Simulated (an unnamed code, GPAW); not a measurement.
# SnPbO2 (model structure) sheet: optical absorption, part 2 of 2

A sheet has no bulk dielectric constant, so the results for SnPbO2 (model structure) are given per area. The cell was made here by substitution or stacking, whether or not such a phase is known. The cell is first relaxed with the unnamed code.

GPAW 26.7.0; DFT, PBE, plane-wave PAW (GPAW data sets), scalar-relativistic, RPA, optical limit.

So far: Set-up; Relaxation.

### 3. Ground state

First the ground state: is it a metal or has it a gap?

This step: DFT, PBE, plane-wave PAW (GPAW data sets), scalar-relativistic, ground state (GPAW 26.7.0).

The cell differs from the one that the last finished run ended in (c 28.527 → 18.328 Å).

Contents of gs.py:

```python
from ase import Atoms
from ase.dft.bandgap import bandgap
from gpaw import GPAW, PW, FermiDirac

atoms = Atoms(['Pb', 'Sn', 'O', 'O'],
              cell=[[3.942379611579, 0.000636572900, 0.000000000000],
                    [-0.000636572900, 3.942379611579, 0.000000000000],
                    [0.000000000000, 0.000000000000, 18.327703840000]],
              scaled_positions=[[0.499232785900, 0.500767214100, 0.564924181300],
                                [0.999232785900, 0.000767214100, 0.435075818700],
                                [0.499232785900, 0.000767214100, 0.497122015900],
                                [0.999232785900, 0.500767214100, 0.497122015900]],
              pbc=[True, True, False])
atoms.calc = GPAW(mode=PW(400), xc='PBE', kpts={'size': (6, 6, 1), 'gamma': True},
                  occupations=FermiDirac(0.05), maxiter=150, txt='gs.txt')
print('energy (eV)', atoms.get_potential_energy())
print('Fermi level (eV)', atoms.calc.get_fermi_level())
print('valence electrons', atoms.calc.get_number_of_electrons())
print('gap (eV)', bandgap(atoms.calc, output=None)[0])
print('direct gap (eV)', bandgap(atoms.calc, direct=True, output=None)[0])
atoms.calc.write('gs.gpw')
```

Command:

```
$ OMP_NUM_THREADS=1 python gs.py
```

Numbers of over 12 decimals in the logs are rounded to 6 here.

What it wrote:

```text
__  _  _
 | _ |_)|_||  |
 |__||  | ||/\| - 26.7.0

Versions:
  Python: 3.12.14
  ASE:    3.29.0
  Numpy:  2.5.5
  Scipy:  1.18.1
  Libxc:  7.0.0

Input parameters:
  mode=PW(ecut=400.0),
  kpts=MonkhorstPack(size=(6, 6, 1), gamma=True),
  maxiter=150,
  occupations=Occupations(name='fermi-dirac', width=0.05, fixmagmom=False),
  xc=XC(name='PBE')

Diagonalizing LCAO Hamiltonian
Converting LCAO to pw mode

         Pb
              O

       O
            Sn

Atoms  # Å, Bohr magnetons
|   | symbol |        x |        y |         z |    initial magnetic moments |
| 0 |     Pb | 1.967846 | 1.974532 | 10.353763 | ( 0.0000,  0.0000,  0.0000) |
| 1 |     Sn | 3.939354 | 0.003661 |  7.973941 | ( 0.0000,  0.0000,  0.0000) |
| 2 |      O | 1.968165 | 0.003342 |  9.111105 | ( 0.0000,  0.0000,  0.0000) |
| 3 |      O | 3.939036 | 1.974851 |  9.111105 | ( 0.0000,  0.0000,  0.0000) |

Unit cell  # Å
| periodic |         x |        y |         z |   lengths |    angles |
|      yes |  3.942380 | 0.000637 |  0.000000 |  3.942380 | 90.000000 |
|      yes | -0.000637 | 3.942380 |  0.000000 |  3.942380 | 90.000000 |
|       no |  0.000000 | 0.000000 | 18.327704 | 18.327704 | 90.000000 |

Number of symmetries: 2
Symmetry operations  # r_c * U_cc + t_c -> r_c
|   | kind |            matrix            |
| 0 |  E   |  1, 0, 0,  0, 1, 0,  0, 0, 1 |
| 1 |  σ   |  0,-1, 0, -1, 0, 0,  0, 0, 1 |

BZ-sampling:
  Number of BZ points: 36
  Number of IBZ points: 13

  Monkhorst-Pack size: [6, 6, 1]
  Monkhorst-Pack shift: [0.083333, 0.083333, 0.0]

K-points  # in reciprocal-cell coordinates
|     |                                coordinates |     weight |
|   0 | (  0.00000000,   0.00000000,   0.00000000) | 0.02777778 |
|   1 | (  0.16666667,  -0.16666667,   0.00000000) | 0.05555556 |
|   2 | (  0.16666667,   0.00000000,   0.00000000) | 0.11111111 |
|   3 | (  0.16666667,   0.16666667,   0.00000000) | 0.05555556 |
|   4 | (  0.33333333,  -0.33333333,   0.00000000) | 0.05555556 |
|   5 | (  0.33333333,  -0.16666667,   0.00000000) | 0.11111111 |
|   6 | (  0.33333333,   0.00000000,   0.00000000) | 0.11111111 |
|   7 | (  0.33333333,   0.16666667,   0.00000000) | 0.11111111 |
|   8 | (  0.33333333,   0.33333333,   0.00000000) | 0.05555556 |
|   9 | (  0.50000000,   0.00000000,   0.00000000) | 0.05555556 |
| ... |                                            |            |
|  12 | (  0.50000000,   0.50000000,   0.00000000) | 0.02777778 |

Plane wave coefficients: 5211
Cutoff: 400.0 eV

Spin-components: 1 (collinear spins)
Bands:           26
Projectors:      22
Spin-degeneracy: 2
Datatype:        complex128

Parallelization:
  kpt:    1
  domain: 1
  band:   1

Density:
  Valence electrons: 40.0
  Components: 1
  Grid points: [20 20 90]
  Charge: 0.0  # |e|

Potential:
  Grid points: [20 20 90]

species:
  Pb:
    name:    Lead
    id:
    Z:       82.0
    valence: 14
    core:    68
    charge:  0.0  # [|e|]
    compensation charges:
      type: gauss
      rc: 0.38  # [Å]
      lmax: 2
    cutoffs:
      filter: 2.36  # [Å]
      core: 2.43  # [Å]
    projectors
    | kind |    occ | energy [eV] | rcut [Å] |
    |   6s |  2.000 |     -11.969 |    1.259 |
    |   6p |  2.000 |      -3.506 |    1.275 |
    |   5d | 10.000 |     -21.211 |    1.217 |
    |    s |        |      15.243 |    1.259 |
    |    p |        |      23.705 |    1.275 |
    |    d |        |       6.001 |    1.217 |

    Using partial waves for Pb as LCAO basis

  Sn:
    name:    Tin
    id:
    Z:       50.0
    valence: 14
    core:    36
    charge:  0.0  # [|e|]
    compensation charges:
      type: gauss
      rc: 0.38  # [Å]
      lmax: 2
    cutoffs:
      filter: 2.23  # [Å]
      core: 2.35  # [Å]
    projectors
    | kind |    occ | energy [eV] | rcut [Å] |
    |   5s |  2.000 |     -10.538 |    1.201 |
    |   5p |  2.000 |      -3.696 |    1.270 |
    |   4d | 10.000 |     -25.845 |    1.185 |
    |    s |        |      16.674 |    1.201 |
    |    p |        |      23.515 |    1.270 |
    |    d |        |       1.367 |    1.185 |

    Using partial waves for Sn as LCAO basis

  O:
    name:    Oxygen
    id:
    Z:       8.0
    valence: 6
    core:    2
    charge:  0.0  # [|e|]
    compensation charges:
      type: gauss
      rc: 0.21  # [Å]
      lmax: 2
    cutoffs:
      filter: 1.17  # [Å]
      core: 0.83  # [Å]
    projectors
    | kind |    occ | energy [eV] | rcut [Å] |
    |   2s |  2.000 |     -23.961 |    0.688 |
    |   2p |  4.000 |      -9.029 |    0.598 |
    |    s |        |       3.251 |    0.688 |
    |    p |        |      18.182 |    0.598 |
    |    d |        |       0.000 |    0.619 |

    Using partial waves for O as LCAO basis

Reference energy: -739366.861274  # eV

eigensolver:
  PPCG
  Converge bands: occupied
  niter=2

density mixing:
  MSR1-Mixer
  Pratt-step length: 0.05
  Maximum mixing coefficient: 0.75
  Old densities: 10
  SVD Regularization: 0.005
  Good broyden scale: 1.0
  Trust region scale: 1.0
  Backstep threshold: 4.0
  History deletion threshold: 6.0
  Fourier metric: weight=20.0, sigma=0.015

occupation numbers:
  Fermi-Dirac:
    width: 0.0500  # eV

poisson solver:
  ecut: 3200.0  # eV

xc functional:
  name: PBE with 2 nearest neighbor stencil

convergence criteria:
- Maximum [total energy] change in last 3 cyles: 0.0005 eV / valence electron
- Maximum integral of absolute [dens]ity change: 0.0001 electrons / valence electron
- Maximum integral of absolute [eigenst]ate change: 4e-08 eV^2 / valence electron
maximum number of iterations: 150

SCF iterations
|iter     |      energy | eigst |  dens |
|iter:   1||  -22.156919 | +0.09 |       |
|iter:   2||  -21.166397 | -1.07 | -1.00 |
|iter:   3||  -19.142402 | -0.47 | -1.06 |
|iter:   4||  -19.097424 | -2.19 | -1.47 |
|iter:   5||  -19.083741 | -2.53 | -1.70 |
|iter:   6||  -19.083062c| -3.23 | -2.49 |
|iter:   7||  -19.083076c| -4.37 | -2.86 |
|iter:   8||  -19.083164c| -5.11 | -3.19 |
|iter:   9||  -19.083164c| -6.09 | -3.95 |
|iter:  10||  -19.083164c| -7.31 | -4.61c|
|iter:  11||  -19.083164c| -7.51c| -5.02c|

Converged in 11 steps
Energy contributions relative to reference atoms: (reference = -739366.861274)

Energy contributions:
  Kinetic:          19.260460
  Coulomb:         -16.522579
  Zero:             -0.186551
  External:          0.000000
  Xc:              -21.634493
  Entropy:          -0.000000
  Spinorbit:         0.000000
  ----------------------------
  Free energy:     -19.083164
  Extrapolated:    -19.083164

dipole moment: (24.356274, -24.348397, 0.148154)  # |e|*Ang

Fermi level: -1.035
Eigenvalues  # (at kpt = [0.000, 0.000, 0.000])
| band index |      eig [eV] | occ [0-2] |
|          0 |       -22.371 |     2.000 |
|        ... |               |           |
|         12 |        -9.425 |     2.000 |
|         13 |        -6.464 |     2.000 |
|         14 |        -6.282 |     2.000 |
|         15 |        -6.282 |     2.000 |
|         16 |        -3.796 |     2.000 |
|         17 |        -3.647 |     2.000 |
|         18 |        -3.647 |     2.000 |
|         19 |        -2.230 |     2.000 |
|         20 |         0.264 |     0.000 |
|         21 |         0.684 |     0.000 |
|         22 |         2.416 |     0.000 |
|         23 |         2.883 |     0.000 |
|         24 |         3.326 |     0.000 |
|         25 |         3.326 |     0.000 |

Gap: 2.458 eV
Transition (v -> c):
  (s=0, k=1, n=19, [0.17, -0.17, 0.00]) -> (s=0, k=0, n=20, [0.00, 0.00, 0.00])
Direct/indirect transitions are different
Direct gap: 2.495 eV
Transition at: (s=0, k=0, n=19, [0.00, 0.00, 0.00])
vacuum-level: 2.745  # V

--- standard output ---
energy (eV) -19.083164
Fermi level (eV) -1.035293
valence electrons 40.0
gap (eV) 2.458011
direct gap (eV) 2.494636
```

Read-outs, printed or worked out from the files:

* energy: -19.08 eV
* Fermi energy: -1.035 eV
* gap on the k-mesh: 2.458 eV
* direct gap on the mesh: 2.495 eV
* electrons: 40

There is a gap, 2.46 eV on this mesh (points off the mesh can give less), so no carriers' term is needed.

### 4. Bands for the response

The response needs many more empty bands than the density does.

This step: DFT, PBE, plane-wave PAW (GPAW data sets), scalar-relativistic, bands at fixed density (GPAW 26.7.0).

Contents of nscf.py:

```python
from ase.dft.bandgap import bandgap
from gpaw import GPAW, FermiDirac

calc = GPAW('gs.gpw').fixed_density(kpts={'size': (16, 16, 1), 'gamma': True}, nbands=73, convergence={'bands': 67},
                                    occupations=FermiDirac(0.001), txt='nscf.txt')
print('gap (eV)', bandgap(calc, output=None)[0])
print('direct gap (eV)', bandgap(calc, direct=True, output=None)[0])
print('top band over the Fermi level (eV)', min(calc.get_eigenvalues(kpt=k)[66] for k in range(len(calc.get_ibz_k_points()))) - calc.get_fermi_level())
calc.write('full.gpw', mode='all')
```

Command:

```
$ OMP_NUM_THREADS=1 python nscf.py
```

What it wrote:

```text
Diagonalizing LCAO Hamiltonian
Converting LCAO to pw mode
convergence criteria:
- Maximum integral of absolute [eigenst]ate change: 4e-08 eV^2 / valence electron
maximum number of iterations: 150

SCF iterations
|iter     |      energy | eigst |  dens |
|iter:   1||             | +3.37 |       |
|iter:   2||             | +2.08 |       |
|iter:   3||             | +1.27 |       |
|iter:   4||             | +0.41 |       |
|iter:   5||             | -0.18 |       |
|iter:   6||             | -0.63 |       |
|iter:   7||             | -1.03 |       |
|iter:   8||             | -1.38 |       |
|iter:   9||             | -1.72 |       |
|iter:  10||             | -2.05 |       |
|iter:  11||             | -2.39 |       |
|iter:  12||             | -2.73 |       |
|iter:  13||             | -3.09 |       |
|iter:  14||             | -3.43 |       |
|iter:  15||             | -3.80 |       |
|iter:  16||             | -4.16 |       |
[...]
|iter:  20||             | -5.56 |       |
|iter:  21||             | -5.85 |       |
|iter:  22||             | -6.13 |       |
|iter:  23||             | -6.40 |       |
|iter:  24||             | -6.60 |       |
|iter:  25||             | -6.80 |       |
|iter:  26||             | -7.07 |       |
|iter:  27||             | -7.29 |       |
|iter:  28||             | -7.57c|       |
SCF steps: 28
  __  _  _
 | _ |_)|_||  |
 |__||  | ||/\| - 26.7.0

Versions:
  Python: 3.12.14
  ASE:    3.29.0
  Numpy:  2.5.5
  Scipy:  1.18.1
  Libxc:  7.0.0

Input parameters:
  mode=PW(ecut=400.0),
  convergence={'bands': 67},
  gpts=array([20, 20, 90]),
  kpts=MonkhorstPack(size=(16, 16, 1), gamma=True),
  maxiter=150,
  nbands=73,
  occupations=Occupations(name='fermi-dirac', width=0.001, fixmagmom=False),
  parallel={},
  xc=XC(name='PBE')

--- standard output ---
gap (eV) 2.456525
direct gap (eV) 2.494636
top band over the Fermi level (eV) 17.184576
```

This step gave:

```
gap on the k-mesh : 2.457 eV
```

### 5. Dielectric function, RPA

Local fields let the induced charge screen the field inside the cell, which as a rule lowers ε, most along directions where the density is uneven.

This step: DFT, PBE, plane-wave PAW (GPAW data sets), scalar-relativistic, RPA, optical limit (GPAW 26.7.0).

Contents of df.py:

```python
from gpaw.response.df import DielectricFunction

df = DielectricFunction('full.gpw', frequencies={'type': 'nonlinear', 'domega0': 0.03, 'omega2': 8},
                        ecut=50,
                        eta=0.1,
                        nbands=67,
                        truncation='2D',
                        txt='df.txt')
for direction in ['x', 'y', 'z']:
    df.get_polarizability(xc='RPA', direction=direction, filename=f'df_{direction}.csv')
```

Command:

```
$ OMP_NUM_THREADS=1 python df.py
```

What it wrote:

```text
Using integrator: PointIntegrator
NonLinearFrequencyDescriptor(from 0.000 to 41.700 eV, 441 points)
Nonperiodic BCs:  [False False  True]
Using integrator: PointIntegrator
NonLinearFrequencyDescriptor(from 0.000 to 41.700 eV, 441 points)
Nonperiodic BCs:  [False False  True]

Calculating chi0 body with:
    Ground state adapter containing:
    Number of spins: 1
    Number of kpoints: 256
    Number of irreducible kpoints: 73
    Number of completely occupied states: 20
    Number of partially occupied states: 20

    Linear response parametrization:
    q_c: [0.0, 0.0, 0.0]
    Number of frequency points: 441
    Planewave cutoff: 50.0
    Number of bands: 67
    Number of planewaves: 233
    Broadening (eta): 0.1

Integrating chi0 body.

Symmetries of q_c:
    Direct symmetries (Uq -> q): 2
    Indirect symmetries (TUq -> q): 2
In total 4 allowed symmetries.

73 groups of equivalent kpoints. 71.484375% reduction.

Integral kind: spectral function

Calculating chi0 optical extensions with:
    Ground state adapter containing:
    Number of spins: 1
    Number of kpoints: 256
    Number of irreducible kpoints: 73
    Number of completely occupied states: 20
    Number of partially occupied states: 20

    Linear response parametrization:
    Number of frequency points: 441
    Planewave cutoff: 50.0
    Number of bands: 67
    Number of planewaves: 233
    Broadening (eta): 0.1
Integrating chi0 head and wings.

Symmetries of q_c:
    Direct symmetries (Uq -> q): 2
    Indirect symmetries (TUq -> q): 2
In total 4 allowed symmetries.

73 groups of equivalent kpoints. 71.484375% reduction.

Integral kind: spectral function wings
```

This step gave:

| Quantity | Value |
| --- | --- |
| static polarisability along x | 1.733 Å |
| strongest absorbance peak | 7.518 eV |
| peak absorbance | 10.83 % |

The absorbance of the free sheet, E ∥ x or y has structure finer than the step of the table below, so its rows give means over 1 eV, whole bins alone (the curve runs from 0 to 17.2 eV). Peaks (eV: height): 4.1: 10.4, 5.2: 8.03, 5.9: 8.81, 7.5: 10.8, 9.2: 6.26, 15.3: 5.45.

Values under the direct gap are tails of Lorentzian lines. Table of absorbance of the free sheet, E ∥ x or y by photon energy; means over each step:

| photon energy (eV) | absorbance of the free sheet, E ∥ x or y (%) |
| --- | --- |
| 1 | 0.00966 |
| 2 | 0.0558 |
| 3 | 0.658 |
| 4 | 6.64 |
| 5 | 7.00 |
| 6 | 7.52 |
| 7 | 8.42 |
| 8 | 7.78 |
| 9 | 5.72 |
| 10 | 5.00 |
| 11 | 4.30 |
| 12 | 3.52 |
| 13 | 3.03 |
| 14 | 3.68 |
| 15 | 4.95 |
| 16 | 4.23 |

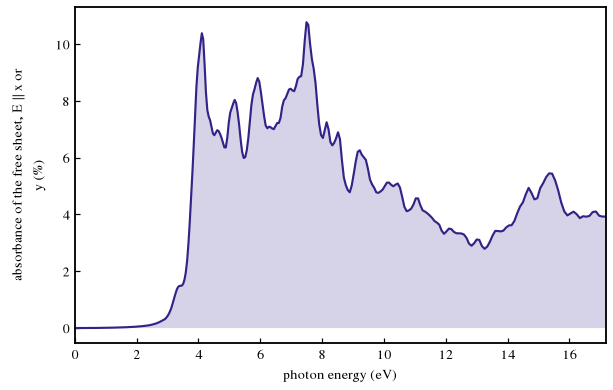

Absorbance of the free sheet, E ∥ x or y, plotted against photon energy.

The Im polarisability per area has structure finer than the step of the table below, so its rows give means over 1 eV, whole bins alone (the curve runs from 0 to 17.2 eV). Peaks (eV: height): E ∥ x or y 4.1: 4.44, 5.9: 2.57, 7.5: 2.54; E ∥ z 10.8: 0.448, 12.3: 0.449, 13.5: 0.544, 14.6: 0.545.

Values under the direct gap are tails of Lorentzian lines. Im polarisability per area against photon energy; means over each step:

| photon energy (eV) | E ∥ x or y (Å) | E ∥ z (Å) |
| --- | --- | --- |
| 1 | 0.0138 | 0.00101 |
| 2 | 0.0418 | 0.00468 |
| 3 | 0.327 | 0.0441 |
| 4 | 2.79 | 0.0639 |
| 5 | 2.38 | 0.0911 |
| 6 | 2.14 | 0.129 |
| 7 | 2.06 | 0.157 |
| 8 | 1.68 | 0.199 |
| 9 | 1.06 | 0.235 |
| 10 | 0.829 | 0.219 |
| 11 | 0.644 | 0.416 |
| 12 | 0.478 | 0.362 |
| 13 | 0.379 | 0.416 |
| 14 | 0.428 | 0.493 |
| 15 | 0.546 | 0.486 |
| 16 | 0.435 | 0.363 |

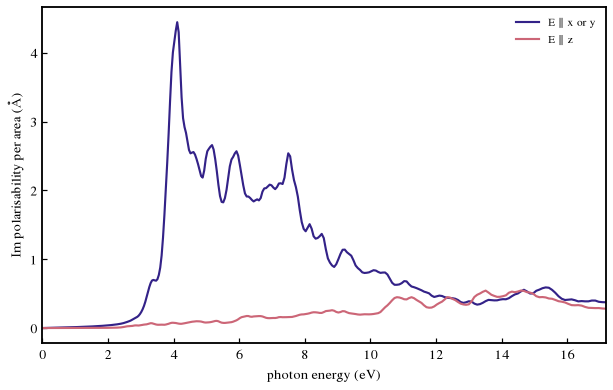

Im polarisability per area, plotted against photon energy.

The Re polarisability per area by photon energy:

```
photon energy (eV)  E ∥ x or y (Å)  E ∥ z (Å)
                 0            1.73      0.369
                 2            2.04      0.392
                 4            3.25      0.410
                 6           0.122      0.475
                 8          -0.746      0.434
                10          -0.485      0.433
                12          -0.402      0.372
                14          -0.162      0.227
                16          -0.319   -0.00852
```

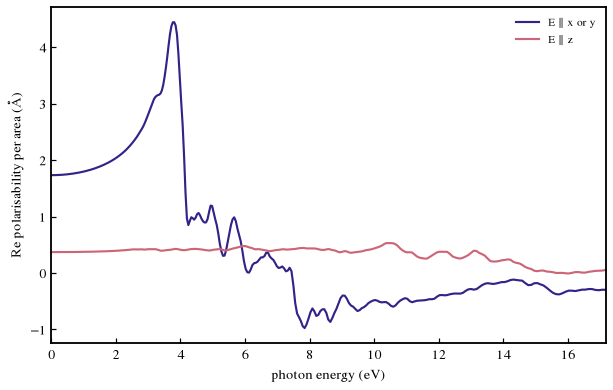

Re polarisability per area against photon energy.

### 6. What came out

```json
{
  "static polarisability along x": "1.73 Å",
  "strongest absorbance peak": "7.52 eV",
  "peak absorbance": "10.8 %"
}
```

At this level (PBE, RPA) the SnPbO2 sheet has a static in-plane polarisability of 1.73 Å and absorbs 0.1 % of green light at normal incidence. In the base run the highest peak of the absorbance is 10.8 % of normally incident light, at 7.52 eV (E ∥ x, up to 17 eV). On the mesh the gap is 2.46 eV and the least direct gap 2.49 eV. Excitons and phonon-assisted transitions are missing; PBE gaps are as a rule too small, which pulls the onset down and the polarisability up, while the missing spin-orbit coupling works the other way with such heavy atoms. Spin-orbit coupling is left out although heavy atoms are present. The sum runs over mesh points, so small or evenly spaced maxima can still be ripples of the mesh. The curves end at 17 eV, about where the summed bands run out. GPAW gives the polarisability directly, with the Coulomb interaction cut off across the sheet. In this version of GPAW the matrix elements of the optical limit are incomplete, which can lower ε − 1 by up to a tenth where first-row anions or d states rule, and shift it by more in d metals.

[Machine, clock and banner lines and Python warnings are left out of the logs.]

[Logs are printed without paths, hosts, clocks, repeated set-up lines and the standing remarks that a program may print on its own settings, such as how far it seeks lower states.]

[Hosts, paths, dates, database ids (printed as entryN), source tags and the programs' standing remarks are cut or masked in the printed files.]
